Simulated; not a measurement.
# Collinear magnetic orders of EuSbAu

Wanted: the moments of EuSbAu and the energy of each order that was tried.

Main program and level: unnamed code; PBE; plane-wave spin-polarised DFT, collinear, default PAW files, self-consistent single point.

## 1. The structure

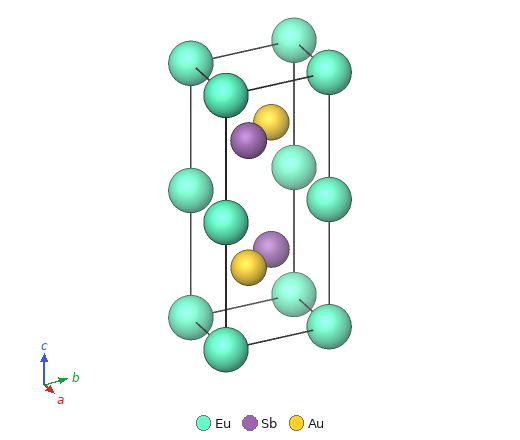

Start, viewed slightly off an axis; europium green, antimony purple, gold yellow. Some periodic images of atoms are drawn too.

Structure file:

```cif
data_structure
_symmetry_space_group_name_H-M 'P 1'
_symmetry_Int_Tables_number 1
_cell_length_a 4.6690
_cell_length_b 4.6690
_cell_length_c 8.4860
_cell_angle_alpha 90.000
_cell_angle_beta 90.000
_cell_angle_gamma 120.000
_cell_volume 160.21
loop_
_atom_site_label
_atom_site_type_symbol
_atom_site_fract_x
_atom_site_fract_y
_atom_site_fract_z
_atom_site_occupancy
Eu1 Eu 0.00000 0.00000 0.00000 1
Eu2 Eu 0.00000 0.00000 0.50000 1
Sb3 Sb 0.33333 0.66667 0.25000 1
Sb4 Sb 0.66667 0.33333 0.75000 1
Au5 Au 0.33333 0.66667 0.75000 1
Au6 Au 0.66667 0.33333 0.25000 1
```

## 2. Start 1: ferro ++

A self-consistent run from these starting moments shows which magnetic state they lead to.

All moments start parallel, the simplest order.

Input file input.yaml:

```yaml
crystal:
  lattice:
    - [4.669, 0.0, 0.0]
    - [-2.3345, 4.0434726103, 0.0]
    - [0.0, 0.0, 8.486]
  atoms:
    - { symbol: Eu, position: [0.0, 0.0, 0.0], spin: 7.0 }
    - { symbol: Eu, position: [0.0, 0.0, 0.5], spin: 7.0 }
    - { symbol: Sb, position: [0.3333333333, 0.6666666667, 0.25] }
    - { symbol: Sb, position: [0.6666666667, 0.3333333333, 0.75] }
    - { symbol: Au, position: [0.3333333333, 0.6666666667, 0.75] }
    - { symbol: Au, position: [0.6666666667, 0.3333333333, 0.25] }
magnetization:
  spin_polarized: true
kpoints:
  mp_grid: { grid: [8, 8, 4] }
hamiltonian:
  xc: pbe
scf:
  occupations: { method: fermi_dirac, width: 0.1 }
  lower_state_search: "off"
checkpoint:
  write: ground.run
  compress: false
  write_wavefunctions: false
  write_every: 100000
```

Command:

```console
$ dft run input.yaml --threads 4 --pin off --max-ram 8192MiB --backend cpu --events-out ev --progress --plain --runs-dir out
```

Numbers of over 12 decimals in the logs are rounded to 6 here.

What it wrote:

```text
Engine: dft, x86_64-unknown-linux-gnu
Pseudopotentials: kind: paw
Pseudopotential: Eu, paw, valence charge 17, recommended cutoff 420 eV (normal), Eu.paw
Pseudopotential: Sb, paw, valence charge 15, recommended cutoff 420 eV (normal), Sb.paw
Pseudopotential: Au, paw, valence charge 19, recommended cutoff 420 eV (normal), Au.paw
Functional definition: PBE
  parameter kappa = 0.804
  parameter beta = 0.066725
  exchange = pbe_x(kappa = kappa, mu = beta*pi^2/3)
  correlation = pbe_c(beta = beta)
Crystal: 6 atoms, lattice volume = 160.207 Å³
Basis set: ecut = 420 eV, 3155 PW (Γ)
Bands: 70, of which v1, the nominal top of the filled ones, is band 51 counted from 1 (50 counted from 0)
Symmetry: 24 space group operations
Space group: P63/mmc (ITA 194), of the structure as read, at distance tolerance 5.4e-5 Å
Magnetic group: BNS 194.263 (UNI 1493), of the structure as read, at distance tolerance 5.4e-5 Å
k-points: 30 of 256
Non-local potential: Eu, projectors of the file, l = 0: 3, l = 1: 2, l = 2: 2, l = 3: 3
Non-local potential: Sb, projectors of the file, l = 0: 2, l = 1: 2, l = 2: 2, l = 3: 2
Non-local potential: Au, projectors of the file, l = 0: 3, l = 1: 2, l = 2: 2, l = 3: 1
PAW form: soft (Blöchl's): semilocal exchange-correlation on the pseudo side does not see the compensation charge
PAW one-centre angular grid: Eu, 590 points (default); XC on 64 Gauss nodes
PAW one-centre angular grid: Sb, 590 points (default); XC on 64 Gauss nodes
PAW one-centre angular grid: Au, 590 points (default); XC on 64 Gauss nodes
Initial density: superposition of atomic densities (chi_scale 0.1, normalization cell)
Starting moments: Σ|m| = 14 μB on 2 of 6 sites
Initial wavefunctions: pseudopotential atomic-orbital guess
Functional: x = pbe(κ = 0.804, μ = 0.219515), c = pbe(β = 0.066725)
SCF iter   1: F=—  HF=-56804.009472 eV  |F-HF|=—  |Δ(HF+E_count)|=         —  Δρ=2.33e-1 (↑2.33e-1 ↓1.69e-1)  dr2=1.76e1  dr2_m=5.78e1  M=14.372 μB ∫|m|=15.031 μB  β_m=1.00  ethr=3.10e-3  ⟨swp⟩=6.1  Hψ=14843  notcnv=0
preconditioner: auto → Kerker (q_TF=auto, 2.531 Å⁻¹)  [metal: Δε(μ)=0.029 eV  Ē_g=8.881 eV  σ=0.100 eV  W_gap=0.07  n_scr=36 (ndim 8)  ℏωp=23.1 eV  f_vac=0.000  D(μ)=2.41/eV (n_scr^D=10)]
spin=Collinear: Kerker preconditioning applied to the charge; magnetization (m = ρ↑ − ρ↓) channel mixes plain (no charge-response kernel on spin).
SCF iter   2: F=—  HF=-56789.546890 eV  |F-HF|=—  |Δ(HF+E_count)|=    1.45e1  Δρ=4.26e-2 (↑4.26e-2 ↓2.55e-2)  dr2=2.97e0  dr2_m=1.32e0  M=14.086 μB ∫|m|=14.548 μB  β_m=1.00  ethr=3.10e-3  ⟨swp⟩=3.5  Hψ=10592  notcnv=0  defer=120
SCF iter   3: F=—  HF=-56795.806201 eV  |F-HF|=—  |Δ(HF+E_count)|=    6.26e0  Δρ=7.90e-3 (↑7.90e-3 ↓6.78e-3)  dr2=2.17e-1  dr2_m=2.35e-2  M=13.969 μB ∫|m|=14.226 μB  β_m=0.30  ethr=2.91e-3  ⟨swp⟩=3.2  Hψ=7543  notcnv=0  defer=148
SCF iter   4: F=—  HF=-56800.389560 eV  |F-HF|=—  |Δ(HF+E_count)|=    4.58e0  Δρ=1.37e-2 (↑1.37e-2 ↓6.00e-3)  dr2=5.17e-1  dr2_m=4.02e-2  M=14.017 μB ∫|m|=14.318 μB  β_m=1.00  ethr=2.13e-4  ⟨swp⟩=2.2  Hψ=8813  notcnv=0  defer=264
SCF iter   5: F=—  HF=-56803.597898 eV  |F-HF|=—  |Δ(HF+E_count)|=    3.21e0  Δρ=1.31e-2 (↑1.31e-2 ↓5.22e-3)  dr2=4.57e-1  dr2_m=3.41e-2  M=14.009 μB ∫|m|=14.264 μB  β_m=1.00  ethr=2.13e-4  ⟨swp⟩=2.7  Hψ=7738  notcnv=0  defer=270
SCF iter   6: F=—  HF=-56812.675523 eV  |F-HF|=—  |Δ(HF+E_count)|=    9.08e0  Δρ=3.46e-1 (↑3.46e-1 ↓2.01e-2)  dr2=1.89e2  dr2_m=4.28e1  M=8.271 μB ∫|m|=8.382 μB  β_m=0.30  ethr=2.13e-4  ⟨swp⟩=4.9  Hψ=12100  notcnv=0  defer=379
SCF iter   7: F=—  HF=-56804.723338 eV  |F-HF|=—  |Δ(HF+E_count)|=    7.95e0  Δρ=4.81e-2 (↑4.81e-2 ↓4.07e-2)  dr2=1.19e-1  dr2_m=2.89e0  M=13.968 μB ∫|m|=14.147 μB  β_m=1.00  ethr=2.13e-4  ⟨swp⟩=6.5  Hψ=15241  notcnv=0  defer=162
SCF iter   8: F=—  HF=-56803.806579 eV  |F-HF|=—  |Δ(HF+E_count)|=   9.17e-1  Δρ=1.18e-2 (↑1.18e-2 ↓2.42e-3)  dr2=2.70e-1  dr2_m=3.54e-2  M=13.903 μB ∫|m|=14.063 μB  β_m=0.30  ethr=1.17e-4  ⟨swp⟩=3.5  Hψ=8762  notcnv=0  defer=162
SCF iter   9: F=—  HF=-56804.839654 eV  |F-HF|=—  |Δ(HF+E_count)|=    1.03e0  Δρ=3.67e-3 (↑3.67e-3 ↓1.98e-3)  dr2=5.57e-3  dr2_m=1.13e-2  M=13.971 μB ∫|m|=14.180 μB  β_m=1.00  ethr=1.17e-4  ⟨swp⟩=2.3  Hψ=7557  notcnv=0  defer=188
SCF iter  10: F=—  HF=-56805.323565 eV  |F-HF|=—  |Δ(HF+E_count)|=   4.84e-1  Δρ=4.58e-3 (↑4.58e-3 ↓5.24e-4)  dr2=2.59e-2  dr2_m=9.25e-3  M=13.952 μB ∫|m|=14.146 μB  β_m=0.30  ethr=5.46e-6  ⟨swp⟩=3.1  Hψ=7998  notcnv=0  defer=188
[...]
SCF iter  14: F=—  HF=-56805.846590 eV  |F-HF|=—  |Δ(HF+E_count)|=   3.57e-2  Δρ=1.14e-3 (↑1.14e-3 ↓2.86e-4)  dr2=3.08e-3  dr2_m=3.31e-4  M=13.975 μB ∫|m|=14.188 μB  β_m=0.30  ethr=2.80e-6  ⟨swp⟩=2.2  Hψ=6055  notcnv=0  defer=256
Mixer restart at iter 14: flushing history
spin-set hold released at iteration 14 (site moments contracting): the magnetisation degrees of freedom join the quasi-Newton model from the next iteration; the mixer history was flushed
SCF iter  15: F=—  HF=-56805.862160 eV  |F-HF|=—  |Δ(HF+E_count)|=   1.56e-2  Δρ=8.92e-4 (↑8.92e-4 ↓2.95e-4)  dr2=4.40e-4  dr2_m=5.09e-4  M=13.968 μB ∫|m|=14.174 μB  β_m=0.46  ethr=2.80e-6  ⟨swp⟩=2.5  Hψ=7257  notcnv=0  defer=260
SCF iter  16: F=—  HF=-56805.878837 eV  |F-HF|=—  |Δ(HF+E_count)|=   1.67e-2  Δρ=4.00e-3 (↑4.00e-3 ↓2.80e-4)  dr2=2.67e-2  dr2_m=5.29e-3  M=13.985 μB ∫|m|=14.209 μB  β_m=0.26  ethr=4.31e-7  ⟨swp⟩=2.7  Hψ=7805  notcnv=0  defer=260  recentre
SCF iter  17: F=—  HF=-56805.876471 eV  |F-HF|=—  |Δ(HF+E_count)|=   2.37e-3  Δρ=6.30e-4 (↑6.30e-4 ↓2.24e-4)  dr2=2.02e-4  dr2_m=2.65e-4  M=13.969 μB ∫|m|=14.175 μB  β_m=0.68  ethr=4.31e-7  ⟨swp⟩=2.5  Hψ=7404  notcnv=0  defer=270
SCF iter  18: F=—  HF=-56805.878005 eV  |F-HF|=—  |Δ(HF+E_count)|=   1.53e-3  Δρ=4.18e-4 (↑4.18e-4 ↓6.70e-5)  dr2=1.66e-4  dr2_m=8.50e-5  M=13.970 μB ∫|m|=14.176 μB  β_m=0.84  ethr=1.98e-7  ⟨swp⟩=2.0  Hψ=6623  notcnv=0  defer=273
SCF iter  19: F=—  HF=-56805.877999 eV  |F-HF|=—  |Δ(HF+E_count)|=   5.98e-6  Δρ=5.90e-5 (↑5.90e-5 ↓1.09e-5)  dr2=7.40e-6  dr2_m=8.93e-7  M=13.971 μB ∫|m|=14.178 μB  β_m=0.78  ethr=1.63e-7  ⟨swp⟩=2.0  Hψ=4486  notcnv=0  defer=273
SCF iter  20: F=—  HF=-56805.877993 eV  |F-HF|=—  |Δ(HF+E_count)|=   5.29e-6  Δρ=1.56e-5 (↑1.56e-5 ↓2.07e-6)  dr2=3.74e-7  dr2_m=9.22e-8  M=13.971 μB ∫|m|=14.179 μB  β_m=0.89  ethr=7.26e-9  ⟨swp⟩=1.6  Hψ=4456  notcnv=0  defer=279
SCF iter  21: F=—  HF=-56805.877993 eV  |F-HF|=—  |Δ(HF+E_count)|=   1.63e-8  Δρ=9.87e-6 (↑9.87e-6 ↓1.18e-6)  dr2=1.85e-7  dr2_m=3.24e-8  M=13.971 μB ∫|m|=14.179 μB  β_m=0.95  ethr=3.67e-10  ⟨swp⟩=1.1  Hψ=3928  notcnv=0  defer=279
SCF iter  22: F=-56805.877993 eV  HF=-56805.877993 eV  |F-HF|=5.60e-10  |Δ(HF+E_count)|=   1.42e-8  Δρ=1.27e-6 (↑1.27e-6 ↓4.79e-7)  dr2=3.04e-9  dr2_m=5.26e-10  M=13.971 μB ∫|m|=14.179 μB  ethr=9.80e-11  ⟨swp⟩=9.1  Hψ=13678  notcnv=0
SCF 1 converged in 22 iterations: F = -56805.877993 eV  dr2 = 3.04e-9
  greatest PAW one-centre occupation: 1.000 electrons in one spin orbital (limit 2), on the Au atom at site 5 (counted from 0), in its partial waves of l = 0
SCF converged after 22 iterations
Magnetization: 13.9710 μB (57.9855 up, 44.0145 down)
Absolute magnetization: 14.1858 μB (∫|ρ↑−ρ↓|, with the PAW one-centre terms)
Spin contamination: 0.0511 ħ² per cell (⟨S²⟩ above its minimum at these occupations)
Per-site moments (μB) at R_I (Å): [(6.831965, 1.415018), (6.831965, 1.415018), (-0.030141, 1.111955), (-0.030141, 1.111955), (-0.00424494, 1.111955), (-0.00424494, 1.111955)]
Free energy (F): -56805.877993 eV
Harris-Foulkes:  -56805.877993 eV  (|F-HF|=5.60e-10)
Internal energy: -56805.733803 eV  (E = F + TS)
E sigma→0 (E₀):  -56805.805898 eV
Entropy (-TS):   -0.144191 eV (-24.032 meV/atom)
Fermi energy:    13.337524 eV
--- Per-component energies (eV) ---
  E_band       = -910.560313
  E_kinetic    = 2332.450732
  E_local      = -11614.320051  (includes V_loc(G=0)·N_el)
  E_nonlocal   = 1815.263214
  E_hartree    = 4935.125767
  E_xc         = -1091.891498
  E_vxc        = -1154.827524  (∫ρ·V_xc dr)
  E_paw        = -41340.919917  (= ΣΔE_a)
  E_vpaw       = -2159.383567  (= ΣTr[D̂ρ^β])
  E_aug_tail   = 0.002859  (compensation charges beyond the density's cutoff)
  E_ewald      = -11841.444909
  E_smearing   = -0.144191  (= −TS)
  E_closure    = -0.000000  (closes the sum)
  Σ components = -56805.877993   (vs F -56805.877993, Δ=0.00e0)
```

Run time: 12 s. Hardware: 4 threads of AMD EPYC 9R14 (Zen 4), shared host; peak memory 0.92 GiB.

Site moment by atom:

```csv
atom,site moment (μB)
Eu1,6.83
Eu2,6.83
Sb3,-0.03
Sb4,-0.03
Au5,0.00
Au6,0.00
```

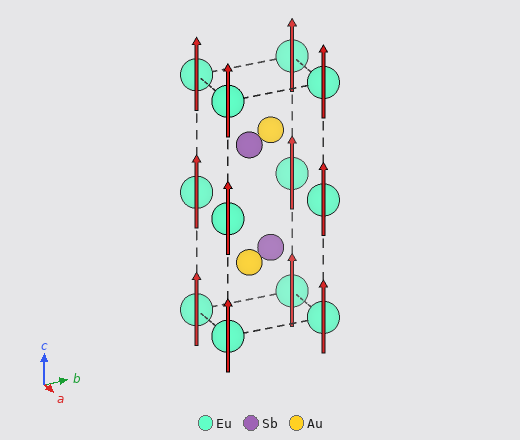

Site moment as arrows, the longest 6.83 μB. Up and down stand for the sign. Arrows give size and sign along the axis of quantisation, drawn up and down the page. Some periodic images of atoms are drawn too.

The run ends ferromagnetic, with moments up to 6.83 μB.

## 3. Order 2, typed as antiferro +−

Now an order with opposed moments, at the same cutoff and smearing.

Changes to input.yaml since step 2:

```diff
@@ -7,3 +7,3 @@
     - { symbol: Eu, position: [0.0, 0.0, 0.0], spin: 7.0 }
-    - { symbol: Eu, position: [0.0, 0.0, 0.5], spin: 7.0 }
+    - { symbol: Eu, position: [0.0, 0.0, 0.5], spin: -7.0 }
     - { symbol: Sb, position: [0.3333333333, 0.6666666667, 0.25] }
```

What it wrote:

```text
[...]
Crystal: 6 atoms, lattice volume = 160.207 Å³
Basis set: ecut = 420 eV, 3155 PW (Γ)
Bands: 70, of which v1, the nominal top of the filled ones, is band 51 counted from 1 (50 counted from 0)
Symmetry: 12 space group operations
[...]
k-points: 35 of 256
[...]
Starting moments: Σ|m| = 14 μB on 2 of 6 sites
Starting magnetic order: altermagnet, g-wave, bulk spin-momentum locking; spin-degenerate planes through Γ normal to [0 0 1], [1 -1 0], [1 2 0], [2 1 0] of the run's lattice
[...]
SCF iter   1: F=—  HF=-56804.086749 eV  |F-HF|=—  |Δ(HF+E_count)|=         —  Δρ=2.03e-1 (↑2.03e-1 ↓2.03e-1)  dr2=1.78e1  dr2_m=5.75e1  M=-0.000 μB ∫|m|=14.917 μB  β_m=1.00  ethr=3.10e-3  ⟨swp⟩=6.1  Hψ=17978  notcnv=0  defer=1
[...]
SCF iter  15: F=—  HF=-56805.848081 eV  |F-HF|=—  |Δ(HF+E_count)|=   3.73e-3  Δρ=3.62e-4 (↑3.62e-4 ↓3.33e-4)  dr2=5.14e-4  dr2_m=6.04e-5  M=0.000 μB ∫|m|=14.034 μB  β_m=0.30  ethr=4.24e-8  ⟨swp⟩=2.0  Hψ=7482  notcnv=0  defer=580
[...]
spin-set hold released at iteration 15 (site moments' squared step at or under half its running peak, from the soft ceiling on): the magnetisation degrees of freedom join the quasi-Newton model from the next iteration; the mixer history was flushed
SCF iter  16: F=—  HF=-56805.849455 eV  |F-HF|=—  |Δ(HF+E_count)|=   1.37e-3  Δρ=3.69e-4 (↑3.69e-4 ↓2.95e-4)  dr2=1.49e-4  dr2_m=1.22e-4  M=-0.001 μB ∫|m|=14.023 μB  β_m=0.39  ethr=4.24e-8  ⟨swp⟩=2.0  Hψ=7488  notcnv=0  defer=580
[...]
SCF iter  23: F=-56805.850842 eV  HF=-56805.850842 eV  |F-HF|=1.63e-9  |Δ(HF+E_count)|=   1.42e-8  Δρ=1.33e-6 (↑1.33e-6 ↓5.63e-7)  dr2=4.81e-9  dr2_m=7.83e-10  M=-0.000 μB ∫|m|=14.027 μB  ethr=9.80e-11  ⟨swp⟩=1.1  Hψ=10680  notcnv=0
SCF 1 converged in 23 iterations: F = -56805.850842 eV  dr2 = 4.81e-9
[...]
SCF converged after 23 iterations
Magnetization: -0.0000 μB (51.0000 up, 51.0000 down)
Absolute magnetization: 14.0310 μB (∫|ρ↑−ρ↓|, with the PAW one-centre terms)
[...]
Per-site moments (μB) at R_I (Å): [(6.821377, 1.415018), (-6.821394, 1.415018), (1.3491686415707392e-7, 1.111955), (1.3491686458326374e-7, 1.111955), (1.9397569048067503e-8, 1.111955), (1.9397568410764976e-8, 1.111955)]
Free energy (F): -56805.850842 eV
[...]
Internal energy: -56805.702722 eV  (E = F + TS)
E sigma→0 (E₀):  -56805.776782 eV
Entropy (-TS):   -0.148119 eV (-24.687 meV/atom)
Fermi energy:    13.393350 eV
[...]
```

The job ended after 14 s (4 threads; peak memory 0.98 GiB; 52 s of CPU time).

Site moment by atom:

| atom | site moment (μB) |
| --- | --- |
| Eu1 | 6.82 |
| Eu2 | -6.82 |
| Sb3 | 0.00 |
| Sb4 | 0.00 |
| Au5 | 0.00 |
| Au6 | 0.00 |

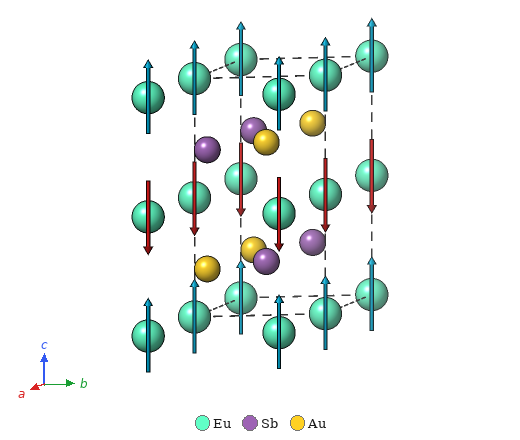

Site moment as arrows, the longest 6.82 μB. Up and down stand for the sign. Arrows give size and sign along the axis of quantisation, drawn up and down the page. The two directions have two colours. 2×1×1 cells are drawn. Some periodic images of atoms are drawn too.

The run ends antiferromagnetic, with moments up to 6.82 μB, 4.53 meV an atom above the first run in free energy.

[end of part 1 of 2]

[Logs and program files are shortened in this print: banners, set-up blocks, solver, clock and traceback lines can be left out without a mark of their own.]

[Logs are printed without paths, hosts, clocks, repeated set-up lines and the standing remarks that a program may print on its own settings, such as how far it seeks lower states.]

[Hosts, paths, dates, database ids (printed as entryN), source tags and the programs' standing remarks are cut or masked in the printed files.]

[Where a cell is said to come from a database of computed structures, the database is the Materials Project.]
